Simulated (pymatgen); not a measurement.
# Simulated neutron powder pattern of LuVO₄

LuVO₄, tetragonal, space group I4₁/a (No. 88); a = 4.938 Å and c = 10.878 Å (computed by DFT). The neutron powder pattern was calculated from the crystal structure from 2° to 35° for neutrons of 1 Å (kinematic theory, the nuclei alone scatter, B factors of 0.9 to 1.7 Å²). Lines under 2 % of the strongest are left out.

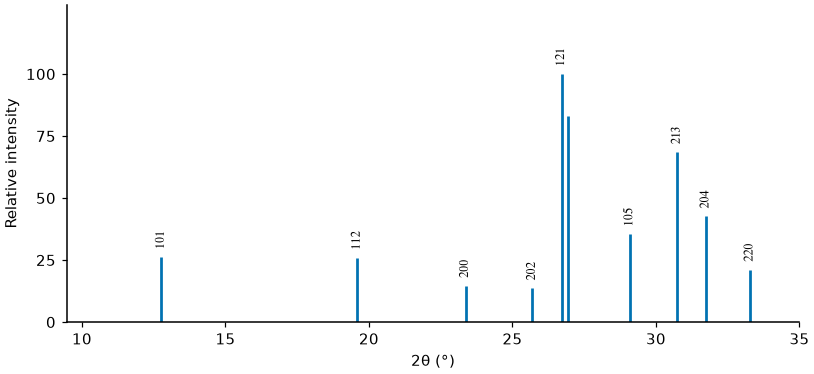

The strongest line is (121) at 2θ = 26.71°, which by Bragg's law belongs to a spacing of 2.164 Å. The next strongest, (114) at 26.95°, reaches 83 % of it. The first line, (101) at 12.77°, comes from the widest-spaced planes that reflect noticeably, 4.497 Å apart. For every line h + k + l is even: the cell is body-centred, and the other reflections cancel.

Run time: 1.6 s on 1 thread of Arm Neoverse V2, shared host (pymatgen, neutron powder pattern, LuVO4).
